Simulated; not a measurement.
## Single-point calculation of TaO₃

- system: TaO₃ (4 atoms in the cell)
- method: DFT PBE, scalar-relativistic, plane waves, PAW, PAW set soft_1, spin-polarised

The structure derives from a Materials Project entry. Figures and captions count atoms from 1; the log counts them from 0 in places.

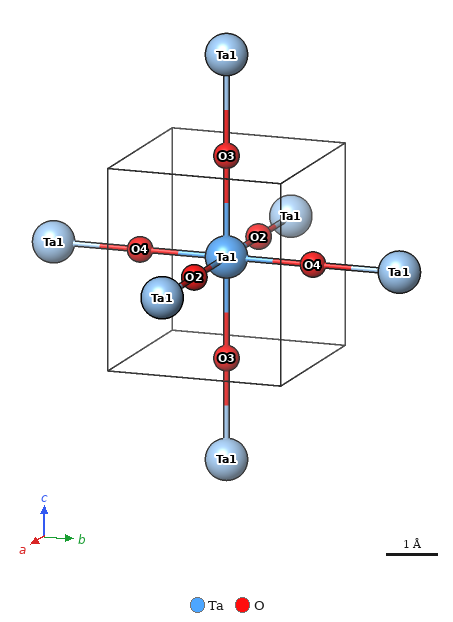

Figure 1. The structure as given in the input (ball-and-stick view of the cell of the calculation, seen slightly off an axis; neighbours outside the cell are drawn fainter; atoms are numbered from 1 in the order of the input). An atom can appear more than once, as a periodic image. Near neighbours in the periodic cell (some may lie outside the picture): Ta has 6 O at 1.82 to 2.05 Å; O has 2 Ta at 1.82 to 2.05 Å.

Input file
```yaml
crystal:
  lattice:
    - [3.6395982706, 0.0, 0.0]
    - [0.0, 3.6395982706, 0.0]
    - [0.0, 0.0, 4.1091064476]
  atoms:
    - { symbol: Ta, position: [0.5, 0.5, 0.5] }
    - { symbol: O, position: [0.0, 0.5, 0.5], spin: 0.35 }
    - { symbol: O, position: [0.5, 0.5, 0.0], spin: 0.35 }
    - { symbol: O, position: [0.5, 0.0, 0.5], spin: 0.35 }
basis:
  ecutwfc: 520.0
kpoints:
  mp_grid: { grid: [12, 12, 12] }
hamiltonian:
  xc: pbe
  pseudopotentials: { kind: paw, paw: { folder: soft_1 } }
scf:
  occupations: { method: gaussian, width: 0.15 }
output:
  forces: true
  stress: true
  eigenvalues: true
  populations: true
  write_density: true
  write_potential: true
  elf: true
  volumetric_format: npy
magnetization:
  spin_polarized: true
```

Run on 2 threads of Arm Neoverse N1, 98 GiB of memory available, shared host.

Launched with:
```bash
dft run input.yaml --threads 2 --pin off --max-ram 4096MiB --backend cpu --events-out ev --progress --plain --runs-dir out
```

What the program printed
```
Engine: dft, aarch64-unknown-linux-gnu
Pseudopotentials: kind: paw
Pseudopotential: Ta, paw, valence charge 13, recommended cutoff 420 eV (normal), [file]
Pseudopotential: O, paw, valence charge 6, recommended cutoff 420 eV (normal), [file]
Functional definition: PBE
  parameter kappa = 0.804
  parameter beta = 0.06672455060314922
  exchange = pbe_x(kappa = kappa, mu = beta*pi^2/3)
  correlation = pbe_c(beta = beta)
Crystal: 4 atoms, lattice volume = 54.432 Å³
Basis set: ecut = 520 eV, 1487 PW (Γ), exchange–correlation on 60×60×64 points (8 copies of the dense FFT grid, shifted against one another)
Bands: 21, of which v1, the nominal top of the filled ones, is band 16 counted from 1 (15 counted from 0)
Symmetry: 16 space group operations
Space group: P4/mmm (ITA 123), of the structure as read, at distance tolerance 3.8e-5 Å
Magnetic group: BNS 123.339 (UNI 999), of the structure as read, at distance tolerance 3.8e-5 Å
k-points: 196 of 1728
Non-local potential: Ta, projectors of the file, l = 0: 3, l = 1: 2, l = 2: 2, l = 3: 1
Non-local potential: O, projectors of the file, l = 0: 2, l = 1: 2, l = 2: 1
PAW form: soft (Blöchl's): semilocal exchange-correlation on the pseudo side does not see the compensation charge
PAW one-centre angular grid: Ta, 590 points (default); XC on 64 Gauss nodes
PAW one-centre angular grid: O, 110 points (default); XC on 64 Gauss nodes
Initial density: superposition of atomic densities (chi_scale 0.1, normalization cell, long waves kept (reshape's long-wave potential 0.00 eV rms))
Starting moments: Σ|m| = 1.05 μB on 3 of 4 sites
Initial wavefunctions: pseudopotential atomic-orbital guess
Functional: x = pbe(κ = 0.804, μ = 0.2195149727645171), c = pbe(β = 0.06672455060314922)
SCF iter   1: F=—  HF=-11629.264718 eV  |F-HF|=—  |Δ(HF+E_count)|=         —  Δρ=4.85e-2 (↑3.31e-2 ↓4.85e-2)  dr2=3.49e0  dr2_m=1.11e-1  M=0.698 μB ∫|m|=0.841 μB  β_m=0.30  ethr=3.10e-3  ⟨swp⟩=5.3  Hψ=38106  notcnv=0
Mixer restart at iter 1: flushing history
preconditioner: auto → Kerker (q_TF=auto, 2.484 Å⁻¹)  [metal: Δε(μ)=0.001 eV  Ē_g=12.627 eV  σ=0.150 eV  W_gap=0.00  n_scr=18 (ndim 8)  ℏωp=24.1 eV  f_vac=0.100  D(μ)=2.60/eV (n_scr^D=26)]
spin=Collinear: Kerker preconditioning applied to the charge; magnetization (m = ρ↑ − ρ↓) channel mixes plain (no charge-response kernel on spin).
SCF iter   2: F=—  HF=-11631.194204 eV  |F-HF|=—  |Δ(HF+E_count)|=    1.93e0  Δρ=3.54e-2 (↑2.39e-2 ↓3.54e-2)  dr2=1.70e0  dr2_m=8.80e-2  M=0.830 μB ∫|m|=0.969 μB  β_m=0.58  ethr=3.10e-3  ⟨swp⟩=2.0  Hψ=12998  notcnv=0  defer=381
SCF iter   3: F=—  HF=-11635.346925 eV  |F-HF|=—  |Δ(HF+E_count)|=    4.15e0  Δρ=1.18e-2 (↑1.11e-2 ↓1.18e-2)  dr2=3.25e-1  dr2_m=7.42e-3  M=0.911 μB ∫|m|=1.046 μB  β_m=0.73  ethr=3.10e-3  ⟨swp⟩=2.1  Hψ=14533  notcnv=0  defer=381
SCF iter   4: F=—  HF=-11635.542047 eV  |F-HF|=—  |Δ(HF+E_count)|=   1.95e-1  Δρ=4.60e-3 (↑4.60e-3 ↓4.48e-3)  dr2=6.07e-2  dr2_m=1.46e-5  M=0.906 μB ∫|m|=1.038 μB  β_m=0.86  ethr=1.05e-3  ⟨swp⟩=2.7  Hψ=16415  notcnv=0  defer=388
SCF iter   5: F=—  HF=-11635.556529 eV  |F-HF|=—  |Δ(HF+E_count)|=   1.45e-2  Δρ=2.84e-3 (↑2.29e-3 ↓2.84e-3)  dr2=1.25e-2  dr2_m=1.35e-3  M=0.871 μB ∫|m|=1.003 μB  β_m=0.93  ethr=1.96e-4  ⟨swp⟩=2.7  Hψ=13162  notcnv=0  defer=392
SCF iter   6: F=—  HF=-11635.566233 eV  |F-HF|=—  |Δ(HF+E_count)|=   9.70e-3  Δρ=1.19e-3 (↑1.16e-3 ↓1.19e-3)  dr2=2.39e-3  dr2_m=1.92e-5  M=0.865 μB ∫|m|=0.991 μB  β_m=0.95  ethr=4.04e-5  ⟨swp⟩=2.0  Hψ=13986  notcnv=0  defer=392
SCF iter   7: F=—  HF=-11635.569370 eV  |F-HF|=—  |Δ(HF+E_count)|=   3.14e-3  Δρ=5.37e-4 (↑4.07e-4 ↓5.37e-4)  dr2=5.18e-4  dr2_m=3.18e-5  M=0.869 μB ∫|m|=0.994 μB  β_m=0.98  ethr=7.72e-6  ⟨swp⟩=2.0  Hψ=14715  notcnv=0  defer=392
SCF iter   8: F=—  HF=-11635.570241 eV  |F-HF|=—  |Δ(HF+E_count)|=   8.71e-4  Δρ=4.07e-4 (↑1.85e-4 ↓4.07e-4)  dr2=2.09e-4  dr2_m=1.00e-5  M=0.870 μB ∫|m|=0.995 μB  β_m=0.99  ethr=1.67e-6  ⟨swp⟩=2.0  Hψ=12193  notcnv=0  defer=392
SCF iter   9: F=—  HF=-11635.570369 eV  |F-HF|=—  |Δ(HF+E_count)|=   1.28e-4  Δρ=9.96e-5 (↑9.96e-5 ↓9.44e-5)  dr2=1.08e-5  dr2_m=1.30e-6  M=0.869 μB ∫|m|=0.994 μB  β_m=0.99  ethr=6.73e-7  ⟨swp⟩=2.0  Hψ=11822  notcnv=0  defer=392
SCF iter  10: F=—  HF=-11635.570759 eV  |F-HF|=—  |Δ(HF+E_count)|=   3.90e-4  Δρ=3.30e-5 (↑2.76e-5 ↓3.30e-5)  dr2=1.54e-6  dr2_m=1.47e-8  M=0.869 μB ∫|m|=0.994 μB  β_m=0.92  ethr=3.47e-8  ⟨swp⟩=2.0  Hψ=14230  notcnv=0  defer=392
SCF iter  11: F=—  HF=-11635.570759 eV  |F-HF|=—  |Δ(HF+E_count)|=   4.66e-7  Δρ=8.96e-6 (↑7.55e-6 ↓8.96e-6)  dr2=1.01e-7  dr2_m=5.35e-9  M=0.869 μB ∫|m|=0.994 μB  β_m=0.96  ethr=4.97e-9  ⟨swp⟩=2.0  Hψ=12692  notcnv=0  defer=392
SCF iter  12: F=—  HF=-11635.570759 eV  |F-HF|=—  |Δ(HF+E_count)|=   2.24e-7  Δρ=2.06e-6 (↑1.34e-6 ↓2.06e-6)  dr2=4.64e-9  dr2_m=3.85e-10  M=0.869 μB ∫|m|=0.994 μB  β_m=0.98  ethr=3.24e-10  ⟨swp⟩=2.0  Hψ=12180  notcnv=0  defer=392
SCF iter  13: F=-11635.570759 eV  HF=-11635.570759 eV  |F-HF|=1.95e-9  |Δ(HF+E_count)|=   1.59e-8  Δρ=1.48e-6 (↑1.11e-6 ↓1.48e-6)  dr2=3.64e-9  dr2_m=1.97e-10  M=0.868 μB ∫|m|=0.994 μB  ethr=1.50e-11  ⟨swp⟩=10.8  Hψ=51352  notcnv=0
SCF 1 converged in 13 iterations: F = -11635.570759 eV  dr2 = 3.64e-9
  greatest PAW one-centre occupation: 1.000 electrons in one spin orbital (limit 2), on the Ta atom at site 0 (counted from 0), in its partial waves of l = 0
```

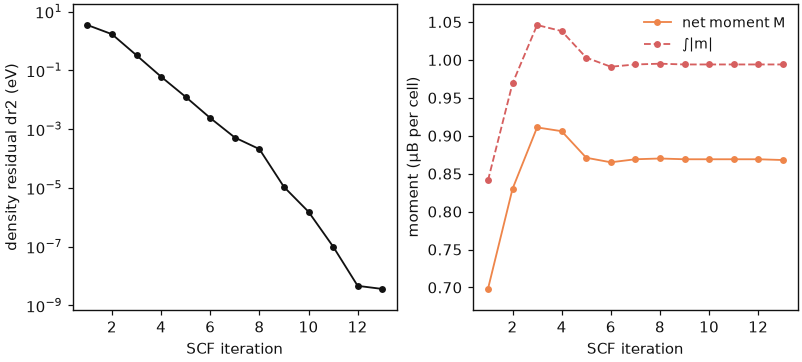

Figure 2. Convergence of the self-consistent field: density residual dr2 and magnetic moment against the SCF iteration. The residual falls at every step. The net moment goes from 0.7 to 0.9 μB per cell.

```
SCF converged after 13 iterations
Magnetization: 0.8685 μB (15.9342 up, 15.0658 down)
Absolute magnetization: 0.9936 μB (∫|ρ↑−ρ↓|, with the PAW one-centre terms)
Spin contamination: 0.0063 ħ² per cell (⟨S²⟩ above its minimum at these occupations)
Per-site moments (μB) at R_I (Å): [(-0.021231135730976576, 0.7506671433112501), (0.1537917209652714, 0.7506671433112501), (0.5105100657167998, 0.8475032048175001), (0.15379172096527127, 0.7506671433112501)]
Free energy (F): -11635.570759 eV
Harris-Foulkes:  -11635.570759 eV  (|F-HF|=1.95e-9)
Internal energy: -11635.541178 eV  (E = F + TS)
E sigma→0 (E₀):  -11635.555969 eV
Entropy (-TS):   -0.029582 eV (-7.395 meV/atom)
Fermi energy:    5.537883 eV
--- Per-component energies (eV) ---
  E_band       = -303.057306
  E_kinetic    = 902.110704
  E_local      = -2503.638634  (includes V_loc(G=0)·N_el)
  E_nonlocal   = 152.031374
  E_hartree    = 944.201432
  E_xc         = -535.187873
  E_vxc        = -506.218223  (∫ρ·V_xc dr)
  E_paw        = -8795.503218  (= ΣΔE_a)
  E_vpaw       = -235.746972  (= ΣTr[D̂ρ^β])
  E_aug_tail   = 0.000597  (compensation charges beyond the density's cutoff)
  E_ewald      = -1799.555560
  E_smearing   = -0.029582  (= −TS)
  E_closure    = -0.000000  (closes the sum)
  Σ components = -11635.570759   (vs F -11635.570759, Δ=0.00e0)
--- Forces (eV/Å), atoms counted from 1 ---
  atom   1  Ta     0.00000000    -0.00000000    -0.00000000
  atom   2  O      0.00000000     0.00000000     0.00000000
  atom   3  O     -0.00000000    -0.00000000    -0.00000000
  atom   4  O      0.00000000    -0.00000000    -0.00000000
  max |Σ_I F_I| component: 1.13e-28 eV/Å
--- Stress (GPa, compression-positive) ---
       62.324771       0.000000       0.000000
        0.000000      62.324771       0.000000
        0.000000       0.000000      -5.787060
  P = ⅓ Tr σ = 39.6208 GPa (396.208 kbar)
--- Band table (eV; the first three rows and the last of 392) ---
  k-point 0 ↑: bands = ["-60.6689", "-27.6009", "-27.6009", "-27.2801", "-12.7858", "-12.2595", "-11.3633", "2.5950", "3.4387", "3.4387", "4.1888", "4.4784", "4.4784", "4.7176", "5.2450", "5.2450", "8.9301", "8.9301", "8.9821", "11.8607", "13.9804"]
  k-point 1 ↑: bands = ["-60.6689", "-27.6007", "-27.6007", "-27.2850", "-12.7787", "-12.2590", "-11.3183", "2.5284", "3.4393", "3.4393", "4.1789", "4.4171", "4.4171", "4.4816", "5.2307", "5.2307", "8.9845", "9.0650", "9.0650", "12.1047", "14.1613"]
  k-point 2 ↑: bands = ["-60.6688", "-27.6003", "-27.6003", "-27.2981", "-12.7609", "-12.2575", "-11.1906", "2.3028", "3.4406", "3.4406", "3.9601", "4.1521", "4.2555", "4.2555", "5.2040", "5.2040", "8.9909", "9.4202", "9.4202", "12.6716", "14.6931"]
  k-point 195 ↓: bands = ["-60.6960", "-27.8888", "-27.8888", "-27.3623", "-9.6726", "-9.6726", "-9.5996", "-1.0379", "-0.3557", "0.1179", "1.1503", "1.2961", "1.2961", "6.0455", "6.1690", "6.1690", "13.8559", "13.8559", "14.9476", "15.0332", "18.7137"]
--- Löwdin populations: 4 sites ---
  site symbol       q [e]    m [muB]
     0     Ta     11.3285    -0.0924
     1      O      6.5092     0.1811
     2      O      6.5229     0.6033
     3      O      6.5092     0.1811
  spilling = 0.004201 (of n_electrons = 31.000000)
```

File populations.tsv
```
# site	symbol	l	j	q_up	q_dn
# orbitals = lowdin
# n_electrons = 31.000000
# spilling = 0.004201
0	Ta	0_5S	-	0.974716	0.974504
0	Ta	0_6S	-	0.229709	0.236715
0	Ta	1_5P	-	2.991280	2.990089
0	Ta	2_5D	-	1.422334	1.509115
1	O	0_2S	-	0.852625	0.850202
1	O	1_2P	-	2.492506	2.313858
2	O	0_2S	-	0.897066	0.890438
2	O	1_2P	-	2.666063	2.069365
3	O	0_2S	-	0.852625	0.850202
3	O	1_2P	-	2.492506	2.313858
```

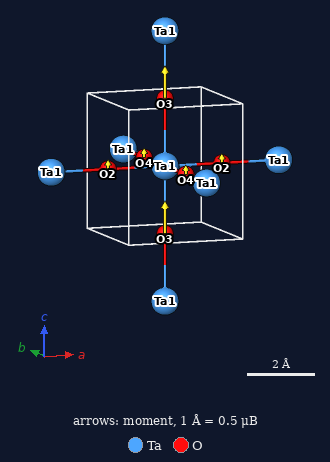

Figure 3. Magnetic moments of the sites as yellow arrows (ball-and-stick view of the cell of the calculation, seen slightly off an axis; bonded neighbours outside the cell are drawn too; atoms are numbered from 1 in the order of the input); small moments hardly show. The run is collinear, so the axis drawn is arbitrary. Site moments: O3 (0.51 μB); O2, O4 (0.15 μB). They are counted near the atoms and needn't add up to the moment of the cell.

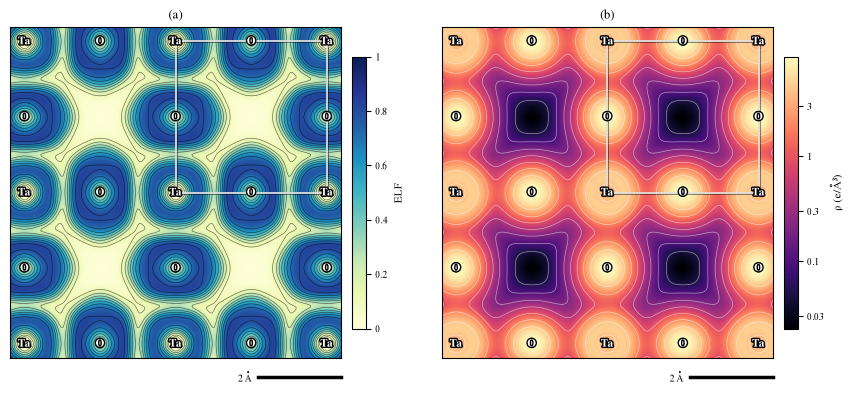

Figure 4. (a) ELF; (b) valence electron density on the (001) plane of the conventional cell. Ta–O (1.82 Å): ρ is about 1.3 e/Å³ halfway; the ELF peaks at about 0.85 in the valence shell of O, 0.5 Å from its nucleus, and drops to about 0.30 between the two atoms; no shared pair; the contact is polar. Away from the nuclei the density in this plane falls to 0.02 e/Å³ at its lowest. The strong features right at Ta lie inside the PAW spheres (semicore, d or f shells) and say nothing about bonding. In a PAW calculation such maps are meaningful between the atoms, not at the nuclei.

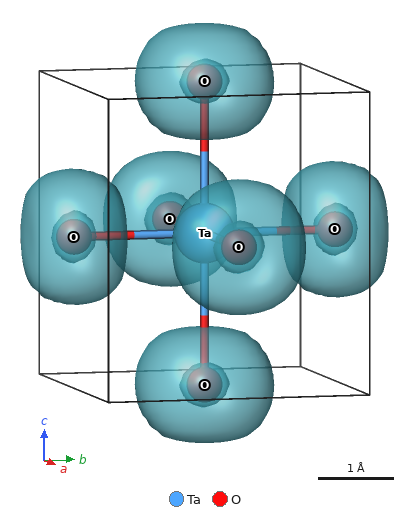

Figure 5. Isosurface of the ELF at 0.65 (cyan), seen slightly off an axis. Core shells and regions of very low density are left out. Sticks mark near contacts. The outline is the cell set on symmetry axes. Along the contacts the grid gives the following. Ta–O (1.82 Å): the ELF peaks at about 0.85 in the valence shell of O, 0.5 Å from its nucleus, and drops to about 0.30 between the two atoms; no shared pair; the contact is polar. Ta–O (2.05 Å): the ELF peaks at about 0.85 in the valence shell of O, 0.6 Å from its nucleus, and drops to about 0.20 between the two atoms; a polar contact without a shared pair, in a metal.

Summary

- outcome: converged
- space group (tolerance 0.01 Å): P4/mmm (123)
- electrons treated: 31
- free energy: −11635.5708 eV
- Fermi energy: 5.538 eV
- gap on the k-point mesh: none (metallic)
- net moment of the cell: 0.87 μB
- integrated absolute moment: 0.99 μB
- pressure: 39.62 GPa
- largest force (length of the vector): under 0.001 eV/Å
- wall time: 54 s (CPU time 1.8 min)
- peak memory: 0.66 GiB

Remarks

Spin–orbit coupling is left out, which matters for Ta.
